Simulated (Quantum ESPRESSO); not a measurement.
**BaF2 (Frankdicksonite): a mode Grüneisen parameter, worked out**

Aim: the Grüneisen parameter and the pressure coefficient of an optical mode of BaF2 (Frankdicksonite).

Calculated with Quantum ESPRESSO 7.5; DFT PBE, scalar-relativistic, plane waves, GBRV ultrasoft pseudopotentials.

## (1) The relaxed structure

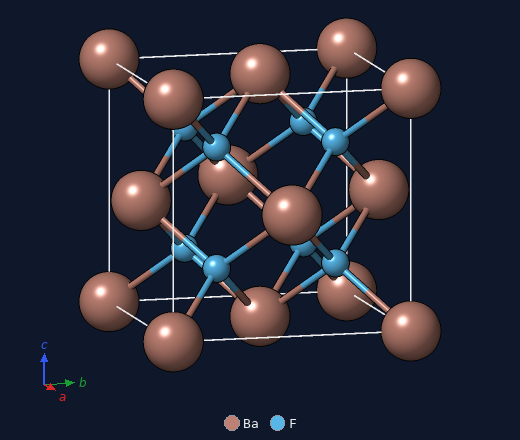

The cell as given, slightly off an axis (barium pink, fluorine blue). This picture shows the conventional cell, with its axes. Some periodic images of atoms are drawn too.

This is the cell after its relaxation at this level of theory, not the database cell from which that began.

## (2) Runs at several volumes

The relaxed cell is scaled uniformly; in this structure symmetry fixes all atoms, so nothing has to be relaxed anew. Each volume gets a ground state and a response at Γ. The mode followed is the highest one without the macroscopic field, of symmetry T2g; longitudinal polar modes lie higher. Cutoff 55 Ry, k mesh 8×8×8.

From the response at V/V₀ = 0.94:

The log of the run:

```text
[banners, grids, parts of the stress and lines that vanish by symmetry left out]
Program PHONON v.7.5
     Reading xml data from directory:

[...]
Exchange-correlation= PBE
                           (   1   4   3   4   0   0   0)
[...]
kinetic-energy cut-off    =      55.0000  Ry
     charge density cut-off    =     440.0000  Ry
     convergence threshold     =      1.0E-18
[...]
Exchange-correlation= PBE
                           (   1   4   3   4   0   0   0)
[...]
q = (   0.0000000   0.0000000   0.0000000 )
     49 Sym.Ops. (with q -> -q+G )
     G cutoff = 1502.2219  (  61143 G-vectors)     FFT grid: ( 60, 60, 60)
     G cutoff =  751.1109  (  21595 G-vectors)  smooth grid: ( 40, 40, 40)
     number of k points=    29
[...]
Mode symmetry, O_h (m-3m)  point group:
[...]
Dielectric constant
[...]
End of electric fields calculation
          Dielectric constant in cartesian axis
          (       2.388072791       0.000000000       0.000000000 )
          (       0.000000000       2.388072791      -0.000000000 )
          (       0.000000000      -0.000000000       2.388072791 )
          Effective charges (d Force / dE) in cartesian axis without acoustic sum rule applied (asr)
           atom    1  Ba    Mean Z*:        2.62160
      Ex  (        2.62160        0.00000        0.00000 )
      Ey  (        0.00000        2.62160       -0.00000 )
      Ez  (        0.00000       -0.00000        2.62160 )
           atom    2  F     Mean Z*:       -1.30923
      Ex  (       -1.30923        0.00000        0.00000 )
      Ey  (        0.00000       -1.30923        0.00000 )
      Ez  (        0.00000        0.00000       -1.30923 )
           atom    3  F     Mean Z*:       -1.30923
      Ex  (       -1.30923       -0.00000       -0.00000 )
      Ey  (       -0.00000       -1.30923       -0.00000 )
      Ez  (       -0.00000       -0.00000       -1.30923 )
          Effective charges Sum: Mean:        0.00314
[...]
Effective charges (d Force / dE) in cartesian axis with asr applied:
           atom    1  Ba    Mean Z*:        2.62055
[...]
atom    2  F     Mean Z*:       -1.31028
[...]
atom    3  F     Mean Z*:       -1.31028
[...]
Representation #   1 modes #   1   2   3
[...]
End of self-consistent calculation
     Convergence has been achieved
     Representation #   2 modes #   4   5   6
[...]
End of self-consistent calculation
     Convergence has been achieved
     Representation #   3 modes #   7   8   9
[...]
End of self-consistent calculation
     Convergence has been achieved
[...]
Dielectric constant in cartesian axis
          (       2.388072791       0.000000000       0.000000000 )
          (       0.000000000       2.388072791      -0.000000000 )
          (       0.000000000      -0.000000000       2.388072791 )
          Effective charges (d Force / dE) in cartesian axis without acoustic sum rule applied (asr)
           atom    1  Ba    Mean Z*:        2.62160
      Ex  (        2.62160        0.00000        0.00000 )
      Ey  (        0.00000        2.62160       -0.00000 )
      Ez  (        0.00000       -0.00000        2.62160 )
           atom    2  F     Mean Z*:       -1.30923
      Ex  (       -1.30923        0.00000        0.00000 )
      Ey  (        0.00000       -1.30923        0.00000 )
      Ez  (        0.00000        0.00000       -1.30923 )
           atom    3  F     Mean Z*:       -1.30923
      Ex  (       -1.30923       -0.00000       -0.00000 )
      Ey  (       -0.00000       -1.30923       -0.00000 )
      Ez  (       -0.00000       -0.00000       -1.30923 )
          Effective charges Sum: Mean:        0.00314
[...]
Effective charges (d Force / dE) in cartesian axis with asr applied:
           atom    1  Ba    Mean Z*:        2.62055
[...]
atom    2  F     Mean Z*:       -1.31028
[...]
atom    3  F     Mean Z*:       -1.31028
[...]
q = (    0.000000000   0.000000000   0.000000000 )
[...]
freq (    1) =       0.010881 [THz] =       0.362966 [cm-1]
     freq (    2) =       0.010881 [THz] =       0.362966 [cm-1]
     freq (    3) =       0.010881 [THz] =       0.362966 [cm-1]
     freq (    4) =       5.919152 [THz] =     197.441658 [cm-1]
     freq (    5) =       5.919152 [THz] =     197.441658 [cm-1]
     freq (    6) =       5.919152 [THz] =     197.441658 [cm-1]
     freq (    7) =       7.674787 [THz] =     256.003323 [cm-1]
     freq (    8) =       7.674787 [THz] =     256.003323 [cm-1]
     freq (    9) =       7.674787 [THz] =     256.003323 [cm-1]
[...]
Mode symmetry, O_h (m-3m)  point group:
     freq (   1-   3) =          0.4  [cm-1]   --> T_1u G_15  G_4- I
     freq (   4-   6) =        197.4  [cm-1]   --> T_1u G_15  G_4- I
     freq (   7-   9) =        256.0  [cm-1]   --> T_2g G_25' G_5+ R

   JOB DONE.
```

One volume, V/V₀ = 1, is held back as a test.

| V/V₀ | volume (Å³/atom) | pressure (GPa) | ω (cm⁻¹) |
| --- | --- | --- | --- |
| 0.94 | 19.323 | 3.85 | 256.00 |
| 0.97 | 19.940 | 1.75 | 243.03 |
| 1 | 20.557 | -0.02 | held back |
| 1.03 | 21.174 | -1.50 | 219.50 |
| 1.06 | 21.790 | -2.75 | 208.93 |

## (3) The fit

The mode Grüneisen parameter is γ = −d ln ω / d ln V.

| ln(V/V₀) | ln ω |
| --- | --- |
| -0.0619 | 5.5452 |
| -0.0305 | 5.4932 |
| 0.0296 | 5.3914 |
| 0.0583 | 5.3420 |

A straight line through these points has the slope -1.692, so γ = 1.69; at V/V₀ = 1 it predicts ω = exp(5.4410 + 0.0000) = 230.68 cm⁻¹.

A parabola of pressure against ln V through V/V₀ = 0.97, 1 and 1.03 gives the bulk modulus B = −dP/d ln V = 54 GPa at V₀. With ω₀ from the fitted line the pressure coefficient follows as dω/dP = γ ω₀ / B = 1.69 × 230.7 / 54 = 7.22 cm⁻¹/GPa.

## (4) The run that was held back

The log of the run:

```text
[banners, grids, parts of the stress and lines that vanish by symmetry left out]
[banner, memory and clock lines left out]
Program PHONON v.7.5

[...]
Exchange-correlation= PBE
                           (   1   4   3   4   0   0   0)
[...]
kinetic-energy cut-off    =      55.0000  Ry
     charge density cut-off    =     440.0000  Ry
     convergence threshold     =      1.0E-18
[...]
Exchange-correlation= PBE
                           (   1   4   3   4   0   0   0)
[...]
q = (   0.0000000   0.0000000   0.0000000 )
     49 Sym.Ops. (with q -> -q+G )
     G cutoff = 1565.4848  (  64767 G-vectors)     FFT grid: ( 60, 60, 60)
     G cutoff =  782.7424  (  22995 G-vectors)  smooth grid: ( 40, 40, 40)
     number of k points=    29
[...]
Mode symmetry, O_h (m-3m)  point group:
[...]
Dielectric constant
[...]
End of electric fields calculation
          Dielectric constant in cartesian axis
          (       2.328616134       0.000000000       0.000000000 )
          (       0.000000000       2.328616134      -0.000000000 )
          (       0.000000000      -0.000000000       2.328616134 )
          Effective charges (d Force / dE) in cartesian axis without acoustic sum rule applied (asr)
           atom    1  Ba    Mean Z*:        2.58226
      Ex  (        2.58226       -0.00000       -0.00000 )
      Ey  (       -0.00000        2.58226        0.00000 )
      Ez  (       -0.00000        0.00000        2.58226 )
           atom    2  F     Mean Z*:       -1.28953
      Ex  (       -1.28953       -0.00000       -0.00000 )
[...]
(       0.000000000      -0.000000000       2.328616134 )
          Effective charges (d Force / dE) in cartesian axis without acoustic sum rule applied (asr)
           atom    1  Ba    Mean Z*:        2.58226
      Ex  (        2.58226       -0.00000       -0.00000 )
      Ey  (       -0.00000        2.58226        0.00000 )
      Ez  (       -0.00000        0.00000        2.58226 )
           atom    2  F     Mean Z*:       -1.28953
      Ex  (       -1.28953       -0.00000       -0.00000 )
      Ey  (       -0.00000       -1.28953        0.00000 )
      Ez  (       -0.00000       -0.00000       -1.28953 )
           atom    3  F     Mean Z*:       -1.28953
      Ex  (       -1.28953       -0.00000       -0.00000 )
      Ey  (       -0.00000       -1.28953        0.00000 )
      Ez  (        0.00000        0.00000       -1.28953 )
          Effective charges Sum: Mean:        0.00319
[...]
Effective charges (d Force / dE) in cartesian axis with asr applied:
           atom    1  Ba    Mean Z*:        2.58119
[...]
atom    2  F     Mean Z*:       -1.29060
[...]
atom    3  F     Mean Z*:       -1.29060
[...]
q = (    0.000000000   0.000000000   0.000000000 )
[...]
freq (    1) =      -0.010088 [THz] =      -0.336488 [cm-1]
     freq (    2) =      -0.010088 [THz] =      -0.336488 [cm-1]
     freq (    3) =      -0.010088 [THz] =      -0.336488 [cm-1]
     freq (    4) =       4.992093 [THz] =     166.518287 [cm-1]
     freq (    5) =       4.992093 [THz] =     166.518287 [cm-1]
     freq (    6) =       4.992093 [THz] =     166.518287 [cm-1]
     freq (    7) =       6.924450 [THz] =     230.974792 [cm-1]
     freq (    8) =       6.924450 [THz] =     230.974792 [cm-1]
     freq (    9) =       6.924450 [THz] =     230.974792 [cm-1]
[...]
Mode symmetry, O_h (m-3m)  point group:
     freq (   1-   3) =         -0.3  [cm-1]   --> T_1u G_15  G_4- I
     freq (   4-   6) =        166.5  [cm-1]   --> T_1u G_15  G_4- I
     freq (   7-   9) =        231.0  [cm-1]   --> T_2g G_25' G_5+ R
```

It gives 230.97 cm⁻¹ against the predicted 230.68 cm⁻¹, a miss of 0.3 cm⁻¹.

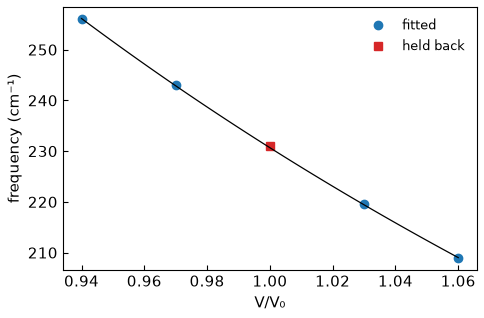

Frequency against volume, with the power-law fit.

## (5) Summary of results

```json
{"mode Grüneisen parameter": "1.692", "bulk modulus": "54.1 GPa", "pressure coefficient": "7.22 cm⁻¹/GPa"}
```

The highest optical mode of BaF2 (Frankdicksonite) without the LO-TO term stiffens by 7.22 cm⁻¹ a GPa near the relaxed volume, with γ = 1.69. The power law meets all 5 runs within 0.13 %; between neighbouring volumes γ runs from 1.65 to 1.72. Such a coefficient turns a measured shift of this mode into a hydrostatic stress; uniaxial or biaxial stress splits the mode and needs deformation potentials. These are harmonic values at zero temperature for the structure held cubic, which a run at Γ can't show to be stable; the bulk modulus rests on three points.

Wall times in the study that this comes from, which may hold more runs than are used here (PBE, BaF2, 3 atoms, k-mesh 8×8×8, cutoff 55 Ry), all on 4 MPI ranks of Arm Neoverse V2, shared host:

| program | run | runs | wall time |
| --- | --- | --- | --- |
| Quantum ESPRESSO's pw.x | SCF | 5 | 13 to 18 s each |
| Quantum ESPRESSO's ph.x | phonons by linear response | 5 | 3.1 to 4.3 min each |

Each time is that of one step. Some steps read the files of earlier runs, which need not all be listed here.

[Host names and launcher messages were left out of these logs when they were recorded.]

[Logs are printed without paths, hosts, clocks, repeated set-up lines and the standing remarks that a program may print on its own settings, such as how far it seeks lower states.]

[Hosts, paths, dates, database ids (printed as entryN), source tags and the programs' standing remarks are cut or masked in the printed files.]
